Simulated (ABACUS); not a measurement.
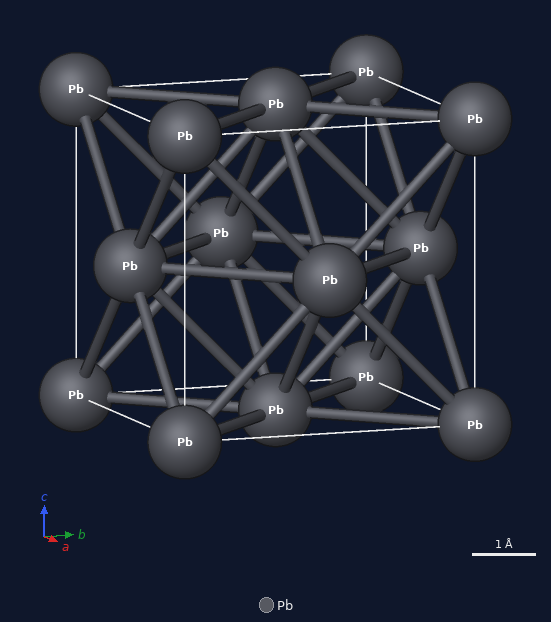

Fig. 1: The structure (ball-and-stick view of the cell 4 times as large as that of the calculation, set on its symmetry axes, seen slightly off an axis). Near neighbours in the crystal (not all of them lie inside the picture): Pb has 12 Pb at 3.50 Å.

## Run report: Pb, band-structure run

System: Pb (1 atom in the cell).
Method: Kohn-Sham DFT of a periodic cell, PBEsol, SPMS ONCV 1.0 PBE, no spin polarisation (ABACUS 3.10.1).

The structure derives from an entry of the Crystallography Open Database. It belongs to a series of runs on one base structure; here: bands on the converged density.

## The input
```
INPUT_PARAMETERS
suffix              Pb
calculation         nscf
basis_type          pw
pseudo_dir          ./
symmetry            -1
dft_functional      pbesol
ecutwfc             63.0
pseudo_rcut         10
nspin               1
nbands              17
ks_solver           dav
smearing_method     fd
smearing_sigma      0.00367493
scf_thr             1e-08
scf_nmax            100
mixing_type         broyden
mixing_beta         0.7
init_chg            file
pw_diag_thr         1e-07
out_band            1
kpar                4
```

## File STRU
```
ATOMIC_SPECIES
Pb 207.2000 82_Pb_14_3.0_3.1_pbe_n_v1.0.upf

LATTICE_CONSTANT
6.6144323282

LATTICE_VECTORS
0.0000000000 0.7071067812 0.7071067812
0.7071067812 0.0000000000 0.7071067812
0.7071067812 0.7071067812 0.0000000000

ATOMIC_POSITIONS
Cartesian

Pb
0.0
1
0.0000000000 0.0000000000 0.0000000000 1 1 1
```

## File KPT
```
K_POINTS
12
Line
0.00000000 0.00000000 0.00000000 10 // G
0.50000000 0.00000000 0.50000000 10 // X
0.50000000 0.25000000 0.75000000 10 // W
0.37500000 0.37500000 0.75000000 10 // K
0.00000000 0.00000000 0.00000000 10 // G
0.50000000 0.50000000 0.50000000 10 // L
0.62500000 0.25000000 0.62500000 10 // U
0.50000000 0.25000000 0.75000000 10 // W
0.50000000 0.50000000 0.50000000 10 // L
0.37500000 0.37500000 0.75000000 1 // K
0.62500000 0.25000000 0.62500000 10 // U
0.50000000 0.00000000 0.50000000 1 // X
```

Run on 4 threads of Intel Xeon @ 2.50GHz (Skylake/Cascade Lake), 16 GiB of memory available, shared host.

Launched with:
```bash
OMP_NUM_THREADS=1 mpirun -np 4 abacus > log
```

## The program's output
```
ABACUS v3.10.1

               Atomic-orbital Based Ab-initio Computation at UStc

 ------------------------------------------------------------------------------------

 READING GENERAL INFORMATION
                           global_out_dir = OUT.Pb/
                           global_in_card = INPUT
                               pseudo_dir = ./
                              orbital_dir =
                                    DSIZE = 4
                                    GSIZE = 1

 READING UNITCELL INFORMATION
                                    ntype = 1
                  lattice constant (Bohr) = 6.61443
              lattice constant (Angstrom) = 3.50021

 READING ATOM TYPE 1
                               atom label = Pb
                      L=0, number of zeta = 1
                      L=1, number of zeta = 1
                      L=2, number of zeta = 1
             number of atom for this type = 1

                        TOTAL ATOM NUMBER = 1
CARTESIAN COORDINATES ( UNIT =       6.614432328200 Bohr ).
    atom                   x                   y                   z     mag                  vx                  vy                  vz
tauc_Pb1            0.0000000000        0.0000000000        0.0000000000  0.0000        0.0000000000        0.0000000000        0.0000000000

                          Volume (Bohr^3) = 204.627
                             Volume (A^3) = 30.3225

 Lattice vectors: (Cartesian coordinate: in unit of a_0)
                   +0           +0.707107           +0.707107
            +0.707107                  +0           +0.707107
            +0.707107           +0.707107                  +0
 Reciprocal vectors: (Cartesian coordinate: in unit of 2 pi/a_0)
            -0.707107           +0.707107           +0.707107
            +0.707107           -0.707107           +0.707107
            +0.707107           +0.707107           -0.707107
 The esolver type has been set to : ksdft_pw

                PAO radial cut off (Bohr) = 10

 Read in pseudopotential file is 82_Pb_14_3.0_3.1_pbe_n_v1.0.upf
                     pseudopotential type = NC
          exchange-correlation functional = PBE
                 nonlocal core correction = 1
                        valence electrons = 14
                                     lmax = 2
                           number of zeta = 3
                     number of projectors = 6
                           L of projector = 0
                           L of projector = 0
                           L of projector = 1
                           L of projector = 1
                           L of projector = 2
                           L of projector = 2
 XC functional updated to : pbesol
          exchange-correlation functional = PBESOL
     initial pseudo atomic orbital number = 9

 SETUP THE ELECTRONS NUMBER
            electron number of element Pb = 14
      total electron number of element Pb = 14
            AUTOSET number of electrons:  = 14
                           occupied bands = 7
                                   NBANDS = 17
                                   NLOCAL = 9

%%%%%%%%%%%%%%%%%%%%%%%%%%%%%%%%%%%%%%%%%%%%%%%%%%%%%%%%%%%%%%%%%%%%%%%%%%%%%%%%%%%%%%%%%%%%%%%%%%%%%%%%%%
 Warning: the number of valence electrons in pseudopotential > 4 for Pb: [Xe] 4f14 5d10 6s2 6p2
 Pseudopotentials with additional electrons can yield (more) accurate outcomes, but may be less efficient.
 If you're confident that your chosen pseudopotential is appropriate, you can safely ignore this warning.
%%%%%%%%%%%%%%%%%%%%%%%%%%%%%%%%%%%%%%%%%%%%%%%%%%%%%%%%%%%%%%%%%%%%%%%%%%%%%%%%%%%%%%%%%%%%%%%%%%%%%%%%%%

 SETUP THE PLANE WAVE BASIS
 energy cutoff for charge/potential (unit:Ry) = 252
            fft grid for charge/potential = [ 36, 36, 36 ]
                        fft grid division = [ 1, 1, 1 ]
        big fft grid for charge/potential = [ 36, 36, 36 ]
                                     nbxx = 46656
                                     nrxx = 46656

 SETUP PLANE WAVES FOR CHARGE/POTENTIAL
                    number of plane waves = 13803
                         number of sticks = 757

 PARALLEL PW FOR CHARGE/POTENTIAL
     PROC   COLUMNS(POT)             PW
        1            757          13803
 --------------- sum -------------------
        1            757          13803
                            number of |g| = 188
                                  max |g| = 278
                                  min |g| = 0

----------- Double Check Mixing Parameters Begin ------------
mixing_type: broyden
mixing_beta: 0.7
mixing_gg0: 1
mixing_gg0_min: 0.1
mixing_ndim: 8
----------- Double Check Mixing Parameters End ------------

 SETUP K-POINTS
                                    nspin = 1
                                   nkstot = 102
K-POINTS DIRECT COORDINATES
 KPOINTS    DIRECT_X    DIRECT_Y    DIRECT_Z  WEIGHT
       1  0.00000000  0.00000000  0.00000000  1.0000
       2  0.05000000  0.00000000  0.05000000  1.0000
       3  0.10000000  0.00000000  0.10000000  1.0000
       4  0.15000000  0.00000000  0.15000000  1.0000
       5  0.20000000  0.00000000  0.20000000  1.0000
       6  0.25000000  0.00000000  0.25000000  1.0000
       7  0.30000000  0.00000000  0.30000000  1.0000
       8  0.35000000  0.00000000  0.35000000  1.0000
       9  0.40000000  0.00000000  0.40000000  1.0000
      10  0.45000000  0.00000000  0.45000000  1.0000
      11  0.50000000  0.00000000  0.50000000  1.0000
      12  0.50000000  0.02500000  0.52500000  1.0000
      13  0.50000000  0.05000000  0.55000000  1.0000
      14  0.50000000  0.07500000  0.57500000  1.0000
      15  0.50000000  0.10000000  0.60000000  1.0000
      16  0.50000000  0.12500000  0.62500000  1.0000
      17  0.50000000  0.15000000  0.65000000  1.0000
      18  0.50000000  0.17500000  0.67500000  1.0000
      19  0.50000000  0.20000000  0.70000000  1.0000
      20  0.50000000  0.22500000  0.72500000  1.0000
      21  0.50000000  0.25000000  0.75000000  1.0000
      22  0.48750000  0.26250000  0.75000000  1.0000
      23  0.47500000  0.27500000  0.75000000  1.0000
      24  0.46250000  0.28750000  0.75000000  1.0000
      25  0.45000000  0.30000000  0.75000000  1.0000
      26  0.43750000  0.31250000  0.75000000  1.0000
      27  0.42500000  0.32500000  0.75000000  1.0000
      28  0.41250000  0.33750000  0.75000000  1.0000
      29  0.40000000  0.35000000  0.75000000  1.0000
      30  0.38750000  0.36250000  0.75000000  1.0000
[... 72 further k points ...]

           k-point number in this process = 26
       minimum distributed K point number = 25

[... K-POINTS CARTESIAN COORDINATES: 26 rows ...]

[... K-POINTS DIRECT COORDINATES: 26 rows ...]

 SETUP PLANE WAVES FOR WAVE FUNCTIONS
     energy cutoff for wavefunc (unit:Ry) = 63
              fft grid for wave functions = [ 36, 36, 36 ]
                    number of plane waves = 2229
                         number of sticks = 223

 PARALLEL PW FOR WAVE FUNCTIONS
     PROC   COLUMNS(POT)             PW
        1            223           2229
 --------------- sum -------------------
        1            223           2229

 SETUP NONLOCAL PSEUDOPOTENTIALS IN PLANE WAVE BASIS
 Pb non-local projectors:
 projector 1 L=0
 projector 2 L=0
 projector 3 L=1
 projector 4 L=1
 projector 5 L=2
 projector 6 L=2
      TOTAL NUMBER OF NONLOCAL PROJECTORS = 18

 Init Non-Local PseudoPotential table :
 Init Non-Local-Pseudopotential done.

                                     npwx = 1763

 Make real space PAO into reciprocal space.
       max mesh points in Pseudopotential = 1001
     dq(describe PAO in reciprocal space) = 0.01
                                    max q = 957

 number of pseudo atomic orbitals for Pb is 3
WARNING: norm of atomic wavefunction # 3 of atomic type Pb is 0.999464, renormalized

 -------------------------------------------
 NONSELF-CONSISTENT
 -------------------------------------------
                                 init_chg = file
 try to read charge from file
 Read in the charge density: OUT.Pb//Pb-CHARGE-DENSITY.restart

 PW ALGORITHM --------------- ION=   1  ELEC=   1--------------------------------
 k(1/102) Iter steps (avg)=11 threshold=1e-07
 k(2/102) Iter steps (avg)=9 threshold=1e-07
 k(3/102) Iter steps (avg)=11 threshold=1e-07
 k(4/102) Iter steps (avg)=12 threshold=1e-07
 k(5/102) Iter steps (avg)=13 threshold=1e-07
 k(6/102) Iter steps (avg)=16 threshold=1e-07
 k(7/102) Iter steps (avg)=17 threshold=1e-07
 k(8/102) Iter steps (avg)=20 threshold=1e-07
 k(9/102) Iter steps (avg)=20 threshold=1e-07
 k(10/102) Iter steps (avg)=20 threshold=1e-07
 k(11/102) Iter steps (avg)=20 threshold=1e-07
 k(12/102) Iter steps (avg)=23 threshold=1e-07
 k(13/102) Iter steps (avg)=24 threshold=1e-07
 k(14/102) Iter steps (avg)=21 threshold=1e-07
 k(15/102) Iter steps (avg)=20 threshold=1e-07
 k(16/102) Iter steps (avg)=19 threshold=1e-07
 k(17/102) Iter steps (avg)=19 threshold=1e-07
 k(18/102) Iter steps (avg)=19 threshold=1e-07
 k(19/102) Iter steps (avg)=20 threshold=1e-07
 k(20/102) Iter steps (avg)=20 threshold=1e-07
 k(21/102) Iter steps (avg)=21 threshold=1e-07
 k(22/102) Iter steps (avg)=21 threshold=1e-07
 k(23/102) Iter steps (avg)=20 threshold=1e-07
 k(24/102) Iter steps (avg)=18 threshold=1e-07
 k(25/102) Iter steps (avg)=17 threshold=1e-07
 k(26/102) Iter steps (avg)=19 threshold=1e-07
[... levels at 26 k points of this process ...]

 Density error is 0.00000000000
                          Error Threshold = 1.00000000000e-07
----------------------------------------------------------
     Energy           Rydberg                 eV
----------------------------------------------------------
 E_KohnSham     -125.4988860894      -1707.4999434687
 E_KS(sigma->0) -125.4984225225      -1707.4936363178
 E_Harris       -125.4988860894      -1707.4999434687
 E_band         -0.8568618262        -11.6582032344
 E_one_elec     -15.9623205638       -217.1785129702
 E_Hartree      17.6168049068        239.6889272869
 E_xc           -31.0853232594       -422.9375204993
 E_Ewald        -96.0671200393       -1307.0602229843
 E_entropy(-TS) -0.0009271337        -0.0126143018
 E_descf        0.0000000000         0.0000000000
 E_exx          0.0000000000         0.0000000000
 E_Fermi        0.8463472251         11.5151447483
----------------------------------------------------------

 charge density convergence is achieved
 final etot is -1707.4999435 eV
 EFERMI = 11.515144748 eV

 STATE ENERGY(eV) AND OCCUPATIONS    NSPIN == 1
 1/26 kpoint (Cartesian) = 0.0000 0.0000 0.0000 (1759 pws)
       1       -4.27580      0.0196078
       2       -4.27580      0.0196078
       3       -4.27580      0.0196078
       4       -4.13125      0.0196078
       5       -4.13125      0.0196078
       6       0.896757      0.0196078
       7        20.0708    9.53462e-77
       8        20.0708    9.53462e-77
       9        20.0708    9.53462e-77
      10        22.6025        0.00000
      11        23.8727        0.00000
      12        25.1168        0.00000
      13        25.1168        0.00000
      14        25.1168        0.00000
      15        27.6164        0.00000
      16        27.6164        0.00000
      17        27.6164        0.00000

 2/26 kpoint (Cartesian) = 0.0000 0.070711 0.0000 (1763 pws)
       1       -4.27993      0.0196078
       2       -4.26857      0.0196078
       3       -4.26857      0.0196078
       4       -4.13549      0.0196078
       5       -4.12820      0.0196078
       6       0.961176      0.0196078
       7        19.6058    1.04231e-72
       8        19.7726    3.71049e-74
       9        19.7726    3.71049e-74
      10        22.3360        0.00000
      11        24.3962        0.00000
      12        25.4954        0.00000
      13        25.4954        0.00000
      14        25.4990        0.00000
      15        26.6395        0.00000
      16        27.6955        0.00000
      17        27.6955        0.00000

 3/26 kpoint (Cartesian) = 0.0000 0.14142 0.0000 (1744 pws)
       1       -4.29192      0.0196078
       2       -4.24746      0.0196078
       3       -4.24746      0.0196078
       4       -4.14822      0.0196078
       5       -4.11933      0.0196078
       6        1.15454      0.0196078
       7        18.6132    4.36049e-64
       8        19.0682    4.87314e-68
       9        19.0682    4.87314e-68
      10        21.7941        0.00000
      11        24.5625        0.00000
      12        26.0250        0.00000
      13        26.3871        0.00000
      14        26.4404        0.00000
      15        26.4404        0.00000
      16        27.9318        0.00000
      17        27.9318        0.00000

 4/26 kpoint (Cartesian) = 0.0000 0.21213 0.0000 (1736 pws)
       1       -4.31056      0.0196078
       2       -4.21420      0.0196078
       3       -4.21420      0.0196078
       4       -4.16920      0.0196078
       5       -4.10550      0.0196078
       6        1.47678      0.0196078
       7        17.4551    4.99773e-54
       8        18.2246    1.03405e-60
       9        18.2246    1.03405e-60
      10        21.2261    8.78821e-87
      11        23.0035        0.00000
      12        27.4988        0.00000
      13        27.5283        0.00000
      14        27.6830        0.00000
      15        27.6830        0.00000
      16        28.3221        0.00000
      17        28.3221        0.00000

 5/26 kpoint (Cartesian) = 0.0000 0.28284 0.0000 (1736 pws)
       1       -4.33398      0.0196078
       2       -4.19748      0.0196078
       3       -4.17162      0.0196078
       4       -4.17162      0.0196078
       5       -4.08802      0.0196078
       6        1.92673      0.0196078
       7        16.2139    3.01389e-43
       8        17.3841    2.06618e-53
       9        17.3841    2.06618e-53
      10        20.7111    2.61217e-82
      11        21.5376        0.00000
      12        28.8385        0.00000
      13        28.8596        0.00000
      14        28.8596        0.00000
      15        29.0785        0.00000
      16        29.0785        0.00000
      17        29.2441        0.00000

 6/26 kpoint (Cartesian) = 0.0000 0.35355 0.0000 (1716 pws)
       1       -4.35988      0.0196078
       2       -4.23096      0.0196078
       3       -4.12350      0.0196078
       4       -4.12350      0.0196078
       5       -4.06860      0.0196078
       6        2.50066      0.0196078
       7        14.8991    7.94048e-32
       8        16.6133    1.02326e-46
       9        16.6133    1.02326e-46
      10        20.2716    1.71634e-78
      11        20.3371    4.62980e-79
      12        29.5368        0.00000
      13        29.5368        0.00000
      14        30.2869        0.00000
      15        30.5516        0.00000
      16        30.5516        0.00000
      17        30.9062        0.00000

[... levels at 20 further k points ...]

 --------------------------------------------
 !FINAL_ETOT_IS -1707.499943468708 eV
 --------------------------------------------

 Output bands in file: OUT.Pb/BANDS_1.dat
```

## Standard output
```
ABACUS v3.10.1

               Atomic-orbital Based Ab-initio Computation at UStc

 dft_functional readin is: pbesol
 dft_functional in pseudopot file is: PBE
 Please make sure this is what you need

%%%%%%%%%%%%%%%%%%%%%%%%%%%%%%%%%%%%%%%%%%%%%%%%%%%%%%%%%%%%%%%%%%%%%%%%%%%%%%%%%%%%%%%%%%%%%%%%%%%%%%%%%
 Warning: the number of valence electrons in pseudopotential > 4 for Pb: [Xe] 4f14 5d10 6s2 6p2
 Pseudopotentials with additional electrons can yield (more) accurate outcomes, but may be less efficient.
 If you're confident that your chosen pseudopotential is appropriate, you can safely ignore this warning.
%%%%%%%%%%%%%%%%%%%%%%%%%%%%%%%%%%%%%%%%%%%%%%%%%%%%%%%%%%%%%%%%%%%%%%%%%%%%%%%%%%%%%%%%%%%%%%%%%%%%%%%%%

 UNIFORM GRID DIM        : 36 * 36 * 36
 UNIFORM GRID DIM(BIG)   : 36 * 36 * 36
 ---------------------------------------------------------
 ---------------------------------------------------------
 SPIN    KPOINTS         PROCESSORS  THREADS
 1       102             4           4
 ---------------------------------------------------------
 Use plane wave basis
 ---------------------------------------------------------
 ELEMENT NATOM       XC
 Pb      1
 ---------------------------------------------------------
 Initial plane wave basis and FFT box
 ---------------------------------------------------------
 -------------------------------------------
 NONSELF-CONSISTENT :
 -------------------------------------------
 START CHARGE      : file
 ITER       ETOT/eV          EDIFF/eV         DRHO     TIME/s
 DA1     -1.70749994e+03   0.00000000e+00   0.0000e+00   6.54
```

## Key numbers

```csv
quantity,value
outcome,converged
space group (tolerance 0.01 Å),Fm-3m (225)
electrons treated,14
Fermi energy of the self-consistent step,12.568 eV
wall time,7 s (CPU time 28 s)
peak memory,0.36 GiB
```

## Remarks

Spin–orbit coupling is left out, which matters for Pb.
